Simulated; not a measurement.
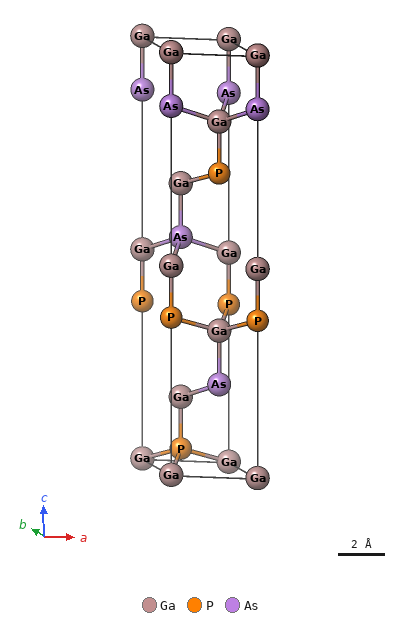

**Figure 1.** The input geometry (ball-and-stick view of the cell 3 times as large as that of the calculation, set on its symmetry axes, seen slightly off an axis). An atom can appear more than once, as a periodic image. Near neighbours in the periodic cell (some may lie outside the picture): Ga has 1 As at 2.42 Å and 3 P at 2.36 Å; Ga has 3 As at 2.39 Å and 1 P at 2.33 Å; P has 4 Ga at 2.33 to 2.36 Å; As has 4 Ga at 2.39 to 2.42 Å.

**Geometry relaxation of Ga₂AsP (part 1 of 2)**

Ga₂AsP (4 atoms in the cell), computed with DFT PBEsol, scalar-relativistic, plane waves, PAW, no spin polarisation.

The structure derives from a Materials Project entry. It belongs to a series of runs on one base structure; here: relaxed at 10 GPa.

## What the program printed
```
basis.fft_grid_basis auto: the FFT boxes are laid along the combinations [[1, 0, -1], [0, 1, -1], [0, 0, 1]] of the cell's own vectors, 3.875, 3.875 and 6.717 Å long. The dense box has 27×27×45 points. Along the cell's own vectors, as sized, it would have 45×45×45, 2.78 times as many. Of the 6 symmetry operations that the crystal satisfies within crystal.symmetry.tolerance (time reversal apart; of a slab, those that keep its plane) the dense box along the cell's own vectors carries 6, and the one as laid loses 4 of those. basis.fft_grid_basis: typed keeps the cell's own vectors: state it where this run's energies or levels are differenced outside the engine with another run's, or held beside a run that keeps those vectors.
Engine: dft, aarch64-unknown-linux-gnu
Pseudopotentials: kind: paw
Pseudopotential: Ga, paw, valence charge 13, recommended cutoff 420 eV (normal), Ga.paw
Pseudopotential: P, paw, valence charge 5, recommended cutoff 420 eV (normal), P.paw
Pseudopotential: As, paw, valence charge 15, recommended cutoff 420 eV (normal), As.paw
Functional definition: PBEsol
  exchange = pbesol_x
  correlation = pbesol_c
Crystal: 4 atoms, lattice volume = 82.357 Å³
Basis set: ecut = 420 eV, 1617 PW (Γ), FFT grids on a1−a3, a2−a3, a3, exchange–correlation on 54×54×90 points (8 copies of the dense FFT grid, shifted against one another)
Bands: 28, of which v1, the nominal top of the filled ones, is band 23 counted from 1 (22 counted from 0)
Symmetry: 6 space group operations
Space group: R3m (ITA 160), of the structure as read, at distance tolerance 4.4e-5 Å
k-points: 189 of 1728 (time reversal used)
Non-local potential: Ga, projectors of the file, l = 0: 2, l = 1: 2, l = 2: 3, l = 3: 1
Non-local potential: P, projectors of the file, l = 0: 2, l = 1: 2, l = 2: 2
Non-local potential: As, projectors of the file, l = 0: 2, l = 1: 2, l = 2: 3, l = 3: 1
PAW form: soft (Blöchl's): semilocal exchange-correlation on the pseudo side does not see the compensation charge
PAW frozen core: Ga, regenerated for the run's functional, and the local potential with it (the file was generated under x = pbe(κ = 0.804, μ = 0.2195149727645171), c = pbe(β = 0.06672455060314922))
PAW frozen core: P, regenerated for the run's functional, and the local potential with it (the file was generated under x = pbe(κ = 0.804, μ = 0.2195149727645171), c = pbe(β = 0.06672455060314922))
PAW frozen core: As, regenerated for the run's functional, and the local potential with it (the file was generated under x = pbe(κ = 0.804, μ = 0.2195149727645171), c = pbe(β = 0.06672455060314922))
PAW one-centre angular grid: Ga, 590 points (default); XC on 64 Gauss nodes
PAW one-centre angular grid: P, 110 points (default); XC on 64 Gauss nodes
PAW one-centre angular grid: As, 590 points (default); XC on 64 Gauss nodes
Initial density: superposition of atomic densities (neutral atoms: chi_scale 0, normalization atom), corrected by the library's trained network
Initial wavefunctions: pseudopotential atomic-orbital guess
Functional: x = pbesol(κ = 0.804, μ = 0.12345679012345678), c = pbesol(β = 0.046)
SCF iter   1: F=—  HF=-13040.861696 eV  |F-HF|=—  |Δ(HF+E_count)|=         —  Δρ=4.13e-3  dr2=2.39e-2  ethr=1.77e-3  ⟨swp⟩=5.1  Hψ=19604  notcnv=0  defer=526
preconditioner: auto → Resta (q_TF=auto, 2.476 Å⁻¹)  ε∞=3.9  [insulator: Δε(μ)=1.168 eV  Ē_g=14.347 eV  n_scr=22 (ndim 8)  ℏωp=24.6 eV  f_vac=0.035  ε∞_Penn≈3.9]
SCF iter   2: F=—  HF=-13040.852276 eV  |F-HF|=—  |Δ(HF+E_count)|=   9.42e-3  Δρ=2.05e-3  dr2=4.93e-3  ethr=5.19e-5  ⟨swp⟩=2.6  Hψ=8145  notcnv=0  defer=566
SCF iter   3: F=—  HF=-13040.851465 eV  |F-HF|=—  |Δ(HF+E_count)|=   8.11e-4  Δρ=7.04e-4  dr2=4.62e-4  ethr=1.07e-5  ⟨swp⟩=2.8  Hψ=9150  notcnv=0  defer=565
SCF iter   4: F=—  HF=-13040.851355 eV  |F-HF|=—  |Δ(HF+E_count)|=   1.10e-4  Δρ=3.17e-4  dr2=1.35e-4  ethr=1.01e-6  ⟨swp⟩=2.0  Hψ=8961  notcnv=0  defer=553
SCF iter   5: F=—  HF=-13040.851368 eV  |F-HF|=—  |Δ(HF+E_count)|=   1.36e-5  Δρ=1.14e-4  dr2=1.49e-5  ethr=2.93e-7  ⟨swp⟩=2.0  Hψ=8505  notcnv=0  defer=493
SCF iter   6: F=—  HF=-13040.851384 eV  |F-HF|=—  |Δ(HF+E_count)|=   1.62e-5  Δρ=2.53e-5  dr2=6.25e-7  ethr=3.23e-8  ⟨swp⟩=2.1  Hψ=9370  notcnv=0  defer=453
SCF iter   7: F=-13040.851385 eV  HF=-13040.851385 eV  |F-HF|=1.90e-8  |Δ(HF+E_count)|=   4.68e-7  Δρ=9.63e-6  dr2=6.05e-8  ethr=2.17e-10  ⟨swp⟩=11.9  Hψ=34286  notcnv=0
SCF 1 converged in 7 iterations: F = -13040.851385 eV  dr2 = 6.05e-8
  greatest PAW one-centre occupation: 0.999 electrons in one spin orbital (limit 2), on the As atom at site 3 (counted from 0), in its partial waves of l = 2
relax step   1: F+E_penalty+E_count = -13040.85138498 eV  Δ(F+E_penalty+E_count) = +0.000e0 eV  max|allowed force component| = 3.487e-4 eV/Å  Δτ_max = 0.0000 Å  P = +2.998 GPa  Ω = 82.357 Å³  (7 SCF iters, dr2 threshold 1.00e-7 eV, accepted)
Crystal: 4 atoms, lattice volume = 77.232 Å³
Basis set: ecut = 420 eV, 1503 PW (Γ), FFT grids on a1−a3, a2−a3, a3, exchange–correlation on 54×54×90 points (8 copies of the dense FFT grid, shifted against one another)
Initial density: handed on by an earlier stage of this run
Initial wavefunctions: those handed on with the density
iter 1 solved again at ethr=2.24e-5 eV; its pass at ethr=3.10e-3 eV (dr2=1.03e-2 eV) is discarded
SCF iter   1: F=—  HF=-13040.657950 eV  |F-HF|=—  |Δ(HF+E_count)|=         —  Δρ=3.24e-3  dr2=1.03e-2  ethr=2.24e-5  ⟨swp⟩=2.8  Hψ=25299  notcnv=0  defer=566
preconditioner: auto → Resta (q_TF=auto, 2.503 Å⁻¹)  ε∞=4.0  [insulator: Δε(μ)=1.108 eV  Ē_g=14.627 eV  n_scr=22 (ndim 8)  ℏωp=25.4 eV  f_vac=0.008  ε∞_Penn≈4.0]
SCF iter   2: F=—  HF=-13040.656174 eV  |F-HF|=—  |Δ(HF+E_count)|=   1.78e-3  Δρ=1.85e-3  dr2=3.30e-3  ethr=2.24e-5  ⟨swp⟩=2.0  Hψ=6042  notcnv=0  defer=567
SCF iter   3: F=—  HF=-13040.655783 eV  |F-HF|=—  |Δ(HF+E_count)|=   3.91e-4  Δρ=3.76e-4  dr2=1.51e-4  ethr=7.17e-6  ⟨swp⟩=2.5  Hψ=6911  notcnv=0  defer=567
SCF iter   4: F=—  HF=-13040.655811 eV  |F-HF|=—  |Δ(HF+E_count)|=   2.80e-5  Δρ=2.16e-4  dr2=3.46e-5  ethr=3.27e-7  ⟨swp⟩=2.0  Hψ=9781  notcnv=0  defer=559
SCF iter   5: F=—  HF=-13040.655807 eV  |F-HF|=—  |Δ(HF+E_count)|=   3.45e-6  Δρ=7.42e-5  dr2=3.45e-6  ethr=7.53e-8  ⟨swp⟩=2.0  Hψ=9452  notcnv=0  defer=552
SCF iter   6: F=—  HF=-13040.655811 eV  |F-HF|=—  |Δ(HF+E_count)|=   3.64e-6  Δρ=2.68e-5  dr2=4.66e-7  ethr=7.50e-9  ⟨swp⟩=2.0  Hψ=9445  notcnv=0  defer=560
SCF iter   7: F=-13040.655811 eV  HF=-13040.655811 eV  |F-HF|=4.78e-8  |Δ(HF+E_count)|=   7.54e-8  Δρ=8.19e-6  dr2=2.40e-8  ethr=8.70e-10  ⟨swp⟩=11.0  Hψ=31310  notcnv=0
SCF 2 converged in 7 iterations: F = -13040.655811 eV  dr2 = 2.40e-8
relax step   2: F+E_penalty+E_count = -13040.65581086 eV  Δ(F+E_penalty+E_count) = +1.956e-1 eV  max|allowed force component| = 1.024e-1 eV/Å  Δτ_max = 0.0041 Å  P = +9.652 GPa  Ω = 77.232 Å³  energy of the carried Pulay correction = +1.259e-3 eV  (7 SCF iters, dr2 threshold 4.00e-7 eV, accepted)
Crystal: 4 atoms, lattice volume = 76.975 Å³
iter 1 solved again at ethr=6.85e-7 eV; its pass at ethr=3.10e-3 eV (dr2=3.15e-4 eV) is discarded
SCF iter   1: F=—  HF=-13040.640745 eV  |F-HF|=—  |Δ(HF+E_count)|=         —  Δρ=6.55e-4  dr2=3.29e-4  ethr=6.85e-7  ⟨swp⟩=2.5  Hψ=22661  notcnv=0  defer=567
preconditioner: auto → Resta (q_TF=auto, 2.504 Å⁻¹)  ε∞=4.0  [insulator: Δε(μ)=1.071 eV  Ē_g=14.640 eV  n_scr=22 (ndim 8)  ℏωp=25.4 eV  f_vac=0.015  ε∞_Penn≈4.0]
SCF iter   2: F=—  HF=-13040.640681 eV  |F-HF|=—  |Δ(HF+E_count)|=   6.46e-5  Δρ=3.17e-4  dr2=5.97e-5  ethr=6.85e-7  ⟨swp⟩=2.0  Hψ=6015  notcnv=0  defer=567
SCF iter   3: F=—  HF=-13040.640669 eV  |F-HF|=—  |Δ(HF+E_count)|=   1.16e-5  Δρ=8.31e-5  dr2=6.86e-6  ethr=1.30e-7  ⟨swp⟩=2.0  Hψ=8337  notcnv=0  defer=567
SCF iter   4: F=—  HF=-13040.640668 eV  |F-HF|=—  |Δ(HF+E_count)|=   1.10e-6  Δρ=3.84e-5  dr2=1.33e-6  ethr=1.49e-8  ⟨swp⟩=2.0  Hψ=8537  notcnv=0  defer=567
SCF iter   5: F=-13040.640667 eV  HF=-13040.640667 eV  |F-HF|=3.87e-8  |Δ(HF+E_count)|=   7.06e-7  Δρ=1.41e-5  dr2=1.01e-7  ethr=8.70e-10  ⟨swp⟩=10.4  Hψ=31247  notcnv=0
SCF 3 converged in 5 iterations: F = -13040.640667 eV  dr2 = 1.01e-7
relax step   3: F+E_penalty+E_count = -13040.64066738 eV  Δ(F+E_penalty+E_count) = +1.514e-2 eV  max|allowed force component| = 5.011e-3 eV/Å  Δτ_max = 0.0065 Å  P = +10.036 GPa  Ω = 76.975 Å³  energy of the carried Pulay correction = +1.325e-3 eV  (5 SCF iters, dr2 threshold 4.00e-7 eV, accepted)
Crystal: 4 atoms, lattice volume = 76.998 Å³
iter 1 solved again at ethr=1.26e-9 eV; its pass at ethr=3.10e-3 eV (dr2=5.78e-7 eV) is discarded
SCF iter   1: F=—  HF=-13040.642150 eV  |F-HF|=—  |Δ(HF+E_count)|=         —  Δρ=3.04e-5  dr2=6.30e-7  ethr=1.26e-9  ⟨swp⟩=2.1  Hψ=22506  notcnv=0  defer=133
preconditioner: auto → Resta (q_TF=auto, 2.504 Å⁻¹)  ε∞=4.0  [insulator: Δε(μ)=1.066 eV  Ē_g=14.639 eV  n_scr=22 (ndim 8)  ℏωp=25.4 eV  f_vac=0.015  ε∞_Penn≈4.0]
SCF iter   2: F=—  HF=-13040.642152 eV  |F-HF|=—  |Δ(HF+E_count)|=   2.08e-6  Δρ=1.53e-5  dr2=1.41e-7  ethr=1.26e-9  ⟨swp⟩=2.0  Hψ=5883  notcnv=0  defer=133
SCF iter   3: F=—  HF=-13040.642152 eV  |F-HF|=—  |Δ(HF+E_count)|=   4.53e-9  Δρ=3.21e-6  dr2=9.24e-9  ethr=3.06e-10  ⟨swp⟩=3.0  Hψ=8660  notcnv=0  defer=133
SCF iter   4: F=-13040.642152 eV  HF=-13040.642152 eV  |F-HF|=3.87e-9  |Δ(HF+E_count)|=   2.17e-9  Δρ=1.83e-6  dr2=1.91e-9  ethr=8.17e-12  ⟨swp⟩=8.2  Hψ=28393  notcnv=0
SCF 4 converged in 4 iterations: F = -13040.642152 eV  dr2 = 1.91e-9
relax step   4: F+E_penalty+E_count = -13040.64215232 eV  Δ(F+E_penalty+E_count) = -1.485e-3 eV  max|allowed force component| = 5.329e-4 eV/Å  Δτ_max = 0.0003 Å  P = +9.998 GPa  Ω = 76.998 Å³  energy of the carried Pulay correction = +1.319e-3 eV  (4 SCF iters, dr2 threshold 3.76e-9 eV, accepted)
Initial wavefunctions: pseudopotential atomic-orbital guess (no wavefunctions were taken with the density)
iter 1 solved again at ethr=3.68e-7 eV; its pass at ethr=3.10e-3 eV (dr2=1.69e-4 eV) is discarded
SCF iter   1: F=—  HF=-13040.640929 eV  |F-HF|=—  |Δ(HF+E_count)|=         —  Δρ=7.38e-5  dr2=1.17e-6  ethr=3.68e-7  ⟨swp⟩=3.0  Hψ=33459  notcnv=0  defer=567
SCF iter   2: F=—  HF=-13040.640930 eV  |F-HF|=—  |Δ(HF+E_count)|=   1.44e-6  Δρ=6.50e-5  dr2=1.38e-6  ethr=2.54e-9  ⟨swp⟩=2.0  Hψ=9183  notcnv=0  defer=533
SCF iter   3: F=—  HF=-13040.640931 eV  |F-HF|=—  |Δ(HF+E_count)|=   1.43e-7  Δρ=1.21e-5  dr2=3.77e-8  ethr=2.54e-9  ⟨swp⟩=2.0  Hψ=7851  notcnv=0  defer=531
SCF iter   4: F=—  HF=-13040.640930 eV  |F-HF|=—  |Δ(HF+E_count)|=   1.29e-7  Δρ=2.46e-6  dr2=3.37e-9  ethr=8.19e-11  ⟨swp⟩=2.1  Hψ=8543  notcnv=0  defer=529
SCF iter   5: F=—  HF=-13040.640930 eV  |F-HF|=—  |Δ(HF+E_count)|=   2.80e-9  Δρ=1.21e-6  dr2=4.42e-10  ethr=7.34e-12  ⟨swp⟩=2.3  Hψ=9545  notcnv=0  defer=524
SCF iter   6: F=—  HF=-13040.640930 eV  |F-HF|=—  |Δ(HF+E_count)|=   1.76e-9  Δρ=3.18e-7  dr2=2.83e-11  ethr=1.00e-12  ⟨swp⟩=2.0  Hψ=9489  notcnv=0  defer=523
SCF iter   7: F=-13040.640930 eV  HF=-13040.640930 eV  |F-HF|=3.64e-12  |Δ(HF+E_count)|=  5.46e-12  Δρ=5.82e-8  dr2=2.05e-12  ethr=1.00e-12  ⟨swp⟩=12.6  Hψ=34429  notcnv=0
SCF 5 converged in 7 iterations: F = -13040.640930 eV  dr2 = 2.05e-12
relax step   5: F+E_penalty+E_count = -13040.64093040 eV  Δ(F+E_penalty+E_count) = +1.222e-3 eV  max|allowed force component| = 6.011e-4 eV/Å  Δτ_max = 0.0000 Å  P = +9.992 GPa  Ω = 76.998 Å³  stress off target by 8.50e-3 GPa  SCF on the basis re-selected at this cell (its energy is not comparable with the rows above)  (7 SCF iters)
```

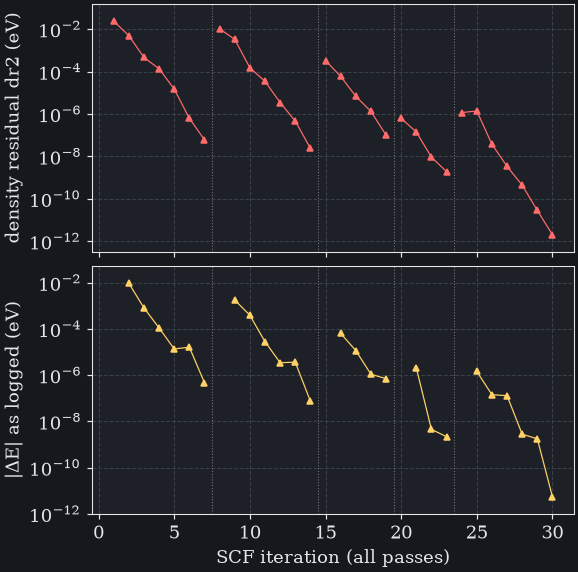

**Figure 2.** Convergence of the self-consistent field: density residual dr2 and size of the energy change against the SCF iteration. The dotted lines part the SCF passes of the relaxation: geometry steps, rejected trials and re-solves on a re-selected basis. The 5 passes take 4 to 7 iterations each, 30 in all.

Cost: a run of the PBEsol cell relaxation behind this (4 atoms in its input) took 93 s of wall time on 2 threads of Arm Neoverse V2, with a peak memory of 0.63 GiB. Launch command: `dft run input.yaml --threads 2 --pin off --max-ram 6144MiB --backend cpu --events-out ev --progress --plain --runs-dir out`. The host was shared with other jobs. The program was a development build.
